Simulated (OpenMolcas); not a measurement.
# Cr²⁺: multiconfigurational calculation

Cr²⁺, among 4 point charges of −1 e at 2.14 Å, tetrahedron (Td), whose field is part of the energies. Computed at this level: state-averaged SS-CASPT2, IPEA shift 0.25, imaginary shift 0.1 hartree, closed shells 3s 3p correlated, active space 4 electrons in the shell 3d, basis ANO-RCC-VDZP, DKH2 scalar Hamiltonian, spin-orbit coupling by RASSI with atomic mean-field integrals (OpenMolcas).

The input:
```
&GATEWAY
Coord
1

Cr 0.0 0.0 0.0
Basis=ANO-RCC-VDZP
Group=NoSym
NoMove
AngMom=0.0 0.0 0.0
AMFI
XField
4 Angstrom 0
1.235530 1.235530 1.235530 -1.000000
1.235530 -1.235530 -1.235530 -1.000000
-1.235530 1.235530 -1.235530 -1.000000
-1.235530 -1.235530 1.235530 -1.000000
&SEWARD
&RASSCF
FileOrb=start.orb
Symmetry=1
Spin=5
nActEl=4 0 0
Inactive=9
Ras2=5
CIRoot=5 5 1
SDav=5
CIMx=300
Iter=120 100
PrWF=0.3
OrbListing=Nothing
MaxOrb=0
>>> COPY $Project.JobIph JOB001
&RASSCF
FileOrb=start.orb
Symmetry=1
Spin=3
nActEl=4 0 0
Inactive=9
Ras2=5
CIRoot=45 45 1
SDav=45
CIMx=300
Iter=120 100
PrWF=0.3
OrbListing=Nothing
MaxOrb=0
>>> COPY $Project.JobIph JOB002
&RASSCF
FileOrb=start.orb
Symmetry=1
Spin=1
nActEl=4 0 0
Inactive=9
Ras2=5
CIRoot=50 50 1
SDav=50
CIMx=300
Iter=120 100
PrWF=0.3
OrbListing=Nothing
MaxOrb=0
>>> COPY $Project.JobIph JOB003
&RASSI
NrOfJobIphs=3 5 45 50
1 2 3 4 5
1 2 3 4 5 6 7 8 9 10 11 12 13 14 15 16 17 18 19 20 21 22 23 24 25 26 27
28 29 30 31 32 33 34 35 36 37 38 39 40 41 42 43 44 45
1 2 3 4 5 6 7 8 9 10 11 12 13 14 15 16 17 18 19 20 21 22 23 24 25 26 27
28 29 30 31 32 33 34 35 36 37 38 39 40 41 42 43 44 45 46 47 48 49 50
IphNames
JOB001
JOB002
JOB003
EJob
SpinOrbit
DIPRint=1.0
SOCoupling=1000.0
Subsets=2
Property=9
'ANGMOM' 1 'ANGMOM' 2 'ANGMOM' 3 'MLTPL  1' 1 'MLTPL  1' 2 'MLTPL  1' 3
'AMFI' 1 'AMFI' 2 'AMFI' 3
SOProperty=3
'ANGMOM' 1 'ANGMOM' 2 'ANGMOM' 3
>>> COPY JOB001 $Project.JobIph
&CASPT2
Multistate=5 1 2 3 4 5
NoMult
Frozen=5
IPEA=0.25
Imaginary=0.1
MaxIter=60
WThr=0.0 0.3 0.05
PrWF=0.5
NoMix
>>> COPY JOB002 $Project.JobIph
&CASPT2
Multistate=45 1 2 3 4 5 6 7 8 9 10 11 12 13 14 15 16 17 18 19 20 21 22
23 24 25 26 27 28 29 30 31 32 33 34 35 36 37 38 39 40 41 42 43 44 45
NoMult
Frozen=5
IPEA=0.25
Imaginary=0.1
MaxIter=60
WThr=0.0 0.3 0.05
PrWF=0.5
NoMix
>>> COPY JOB003 $Project.JobIph
&CASPT2
Multistate=50 1 2 3 4 5 6 7 8 9 10 11 12 13 14 15 16 17 18 19 20 21 22
23 24 25 26 27 28 29 30 31 32 33 34 35 36 37 38 39 40 41 42 43 44 45 46
47 48 49 50
NoMult
Frozen=5
IPEA=0.25
Imaginary=0.1
MaxIter=60
WThr=0.0 0.3 0.05
PrWF=0.5
NoMix
```

The file start.orb holds starting orbitals from an earlier step. A driver script formed the levels outside the program, from RASSI's spin-orbit matrix and the CASPT2 energies (for multi-state variants, the effective Hamiltonian), averaged over the components of each term or state. The log and the time are those of the CASPT2 step.

Hardware: 1 thread of Arm Neoverse V1, 24 GiB of memory available, shared host.

Command:
```bash
OMP_NUM_THREADS=1 MOLCAS_MEM=1689 MOLCAS_PROJECT=a pymolcas a.inp > a.log  # once for each step of the input, in one work folder
```

The program's output (extracts):
```
--- CASPT2 ---
Orbital specifications:
      -----------------------

      Symmetry species                           1
                                                 a
      Frozen orbitals                            5
      Inactive orbitals                          4
      Active orbitals                            5
      Secondary orbitals                        20
      Deleted orbitals                           0
      Number of basis functions                 34
Type of calculation                        SS-CASPT2
      Fock operator                              state-specific
      IPEA shift                                 0.25
      Real shift                                 0.00
      Imaginary shift                            0.10
      The input orbitals will be transformed to quasi-canonical
Reference energy:       -1050.8406719583
      E2 (Non-variational):      -0.3016214578
      Shift correction:          -0.0001323076
      E2 (Variational):          -0.3017537654
      Total energy:           -1051.1424257237
      Residual norm:              0.0000002834
      Reference weight:           0.94703
      Contributions to the CASPT2 correlation energy
      Active & Virtual Only:         -0.0436912108
      One Inactive Excited:          -0.1424958296
      Two Inactive Excited:          -0.1154344175
Reference energy:       -1050.8406719583
      E2 (Non-variational):      -0.3016327195
      Shift correction:          -0.0001325685
      E2 (Variational):          -0.3017652880
      Total energy:           -1051.1424372462
      Residual norm:              0.0000002911
      Reference weight:           0.94702
      Contributions to the CASPT2 correlation energy
      Active & Virtual Only:         -0.0436984322
      One Inactive Excited:          -0.1424993017
      Two Inactive Excited:          -0.1154349856
::    CASPT2 Root  1     Total energy:  -1051.14242572
::    CASPT2 Root  2     Total energy:  -1051.14243725
::    CASPT2 Root  3     Total energy:  -1051.14240565
::    CASPT2 Root  4     Total energy:  -1051.13564407
::    CASPT2 Root  5     Total energy:  -1051.13558483
--- CASPT2 ---
Orbital specifications:
      -----------------------

      Symmetry species                           1
                                                 a
      Frozen orbitals                            5
      Inactive orbitals                          4
      Active orbitals                            5
      Secondary orbitals                        20
      Deleted orbitals                           0
      Number of basis functions                 34
Type of calculation                        SS-CASPT2
      Fock operator                              state-specific
      IPEA shift                                 0.25
      Real shift                                 0.00
      Imaginary shift                            0.10
      The input orbitals will be transformed to quasi-canonical
Reference energy:       -1050.7544866437
      E2 (Non-variational):      -0.3065700587
      Shift correction:          -0.0002202861
      E2 (Variational):          -0.3067903448
      Total energy:           -1051.0612769886
      Residual norm:              0.0000000683
      Reference weight:           0.94459
      Contributions to the CASPT2 correlation energy
      Active & Virtual Only:         -0.0455464691
      One Inactive Excited:          -0.1483295777
      Two Inactive Excited:          -0.1126940119
Reference energy:       -1050.7544866437
      E2 (Non-variational):      -0.3066109042
      Shift correction:          -0.0002201552
      E2 (Variational):          -0.3068310594
      Total energy:           -1051.0613177031
      Residual norm:              0.0000000698
      Reference weight:           0.94457
      Contributions to the CASPT2 correlation energy
      Active & Virtual Only:         -0.0455663525
      One Inactive Excited:          -0.1483464520
      Two Inactive Excited:          -0.1126980997
::    CASPT2 Root  1     Total energy:  -1051.06127699
::    CASPT2 Root  2     Total energy:  -1051.06131770
::    CASPT2 Root  3     Total energy:  -1051.06129195
::    CASPT2 Root  4     Total energy:  -1051.05978164
::    CASPT2 Root  5     Total energy:  -1051.06058318
::    CASPT2 Root  6     Total energy:  -1051.05983587
::    CASPT2 Root  7     Total energy:  -1051.05927921
::    CASPT2 Root  8     Total energy:  -1051.05945252
::    CASPT2 Root  9     Total energy:  -1051.05941655
::    CASPT2 Root 10     Total energy:  -1051.05649896
::    CASPT2 Root 11     Total energy:  -1051.05685634
::    CASPT2 Root 12     Total energy:  -1051.06062188
::    CASPT2 Root 13     Total energy:  -1051.06059375
::    CASPT2 Root 14     Total energy:  -1051.06059505
::    CASPT2 Root 15     Total energy:  -1051.05475362
::    CASPT2 Root 16     Total energy:  -1051.05470962
::    CASPT2 Root 17     Total energy:  -1051.05460863
::    CASPT2 Root 18     Total energy:  -1051.05167704
::    CASPT2 Root 19     Total energy:  -1051.05229991
::    CASPT2 Root 20     Total energy:  -1051.05126517
::    CASPT2 Root 21     Total energy:  -1051.05203524
::    CASPT2 Root 22     Total energy:  -1051.04617794
::    CASPT2 Root 23     Total energy:  -1051.04607942
::    CASPT2 Root 24     Total energy:  -1051.04612031
::    CASPT2 Root 25     Total energy:  -1051.04165609
::    CASPT2 Root 26     Total energy:  -1051.04183764
::    CASPT2 Root 27     Total energy:  -1051.03899205
::    CASPT2 Root 28     Total energy:  -1051.03900871
::    CASPT2 Root 29     Total energy:  -1051.03896463
::    CASPT2 Root 30     Total energy:  -1051.03913039
--- CASPT2 ---
Orbital specifications:
      -----------------------

      Symmetry species                           1
                                                 a
      Frozen orbitals                            5
      Inactive orbitals                          4
      Active orbitals                            5
      Secondary orbitals                        20
      Deleted orbitals                           0
      Number of basis functions                 34
Type of calculation                        SS-CASPT2
      Fock operator                              state-specific
      IPEA shift                                 0.25
      Real shift                                 0.00
      Imaginary shift                            0.10
      The input orbitals will be transformed to quasi-canonical
Reference energy:       -1050.7147886358
      E2 (Non-variational):      -0.3042646900
      Shift correction:          -0.0001200048
      E2 (Variational):          -0.3043846948
      Total energy:           -1051.0191733306
      Residual norm:              0.0000005915
      Reference weight:           0.94816
      Contributions to the CASPT2 correlation energy
      Active & Virtual Only:         -0.0440258260
      One Inactive Excited:          -0.1483579299
      Two Inactive Excited:          -0.1118809341
Reference energy:       -1050.7120669859
      E2 (Non-variational):      -0.3083063167
      Shift correction:          -0.0001503464
      E2 (Variational):          -0.3084566632
      Total energy:           -1051.0205236491
      Residual norm:              0.0000002197
      Reference weight:           0.94548
      Contributions to the CASPT2 correlation energy
      Active & Virtual Only:         -0.0450591526
      One Inactive Excited:          -0.1521774849
      Two Inactive Excited:          -0.1110696793
::    CASPT2 Root  1     Total energy:  -1051.01917333
::    CASPT2 Root  2     Total energy:  -1051.02052365
::    CASPT2 Root  3     Total energy:  -1051.01967846
::    CASPT2 Root  4     Total energy:  -1051.02044809
::    CASPT2 Root  5     Total energy:  -1051.01937383
::    CASPT2 Root  6     Total energy:  -1051.01933933
::    CASPT2 Root  7     Total energy:  -1051.01932744
::    CASPT2 Root  8     Total energy:  -1051.01806138
::    CASPT2 Root  9     Total energy:  -1051.01793917
::    CASPT2 Root 10     Total energy:  -1051.01699761
::    CASPT2 Root 11     Total energy:  -1051.01496324
::    CASPT2 Root 12     Total energy:  -1051.01509990
::    CASPT2 Root 13     Total energy:  -1051.01511895
::    CASPT2 Root 14     Total energy:  -1051.02322239
::    CASPT2 Root 15     Total energy:  -1051.02195388
::    CASPT2 Root 16     Total energy:  -1051.02209185
::    CASPT2 Root 17     Total energy:  -1051.02224225
::    CASPT2 Root 18     Total energy:  -1051.01929042
::    CASPT2 Root 19     Total energy:  -1051.01955003
::    CASPT2 Root 20     Total energy:  -1051.01524497
::    CASPT2 Root 21     Total energy:  -1051.01525839
::    CASPT2 Root 22     Total energy:  -1051.01526835
::    CASPT2 Root 23     Total energy:  -1051.01377994
::    CASPT2 Root 24     Total energy:  -1050.99182263
::    CASPT2 Root 25     Total energy:  -1050.99180462
::    CASPT2 Root 26     Total energy:  -1050.99221337
::    CASPT2 Root 27     Total energy:  -1050.98446382
::    CASPT2 Root 28     Total energy:  -1050.98483530
::    CASPT2 Root 29     Total energy:  -1050.96917905
::    CASPT2 Root 30     Total energy:  -1050.96712012
```

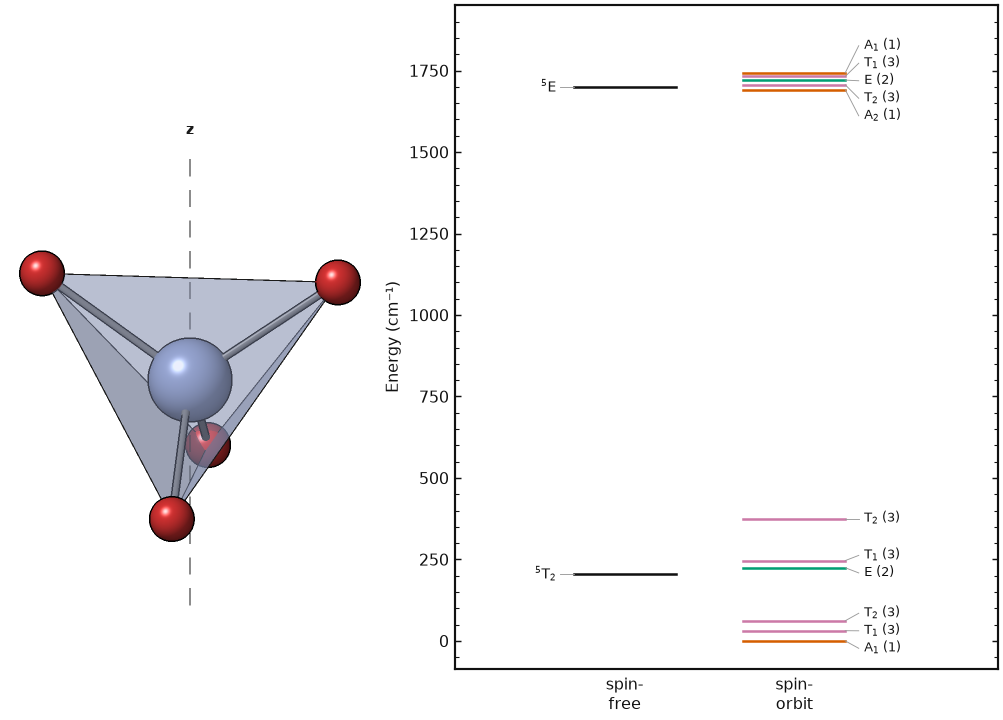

Cr²⁺ (3d⁴) among 4 point charges of −1 e at 2.14 Å, arranged as: tetrahedron (Td), with its levels. Labels give the representation in O, Td, D4 or D3 as the site allows (double group for half-integer spin) where it could be assigned and, in brackets, the degeneracy; spin-free states, where drawn, share the zero of the spin-orbit levels. The ground level is A₁, non-degenerate, 100 % from states of spin multiplicity 5. The next level lies at 31 cm⁻¹ (T₁). The lowest spin-free state is ⁵T₂, from the free-ion D term; of the same spin there follows at 1,490 cm⁻¹ (⁵E) above it.

Summary:

- outcome: converged; degenerate states are split by up to 325 cm⁻¹
- energy of the lowest spin-free term: −1051.14242 hartree
- energy of the lowest spin-orbit level: −1051.14336 hartree
- CASPT2 correlation energy: −0.3018 hartree
- largest spread among components of a term: 325.3 cm⁻¹
- lowest reference weight: 0.927
- wall time: 9.5 s

Remarks:

The components of ³T1, which symmetry makes degenerate, are split by 325 cm⁻¹ in CASPT2, and those of 19 more by over 50 cm⁻¹. This is an artefact; the levels of such states rest on averages and are uncertain by about as much. Limits: point charges lack covalency, field too small at true ligand charges.
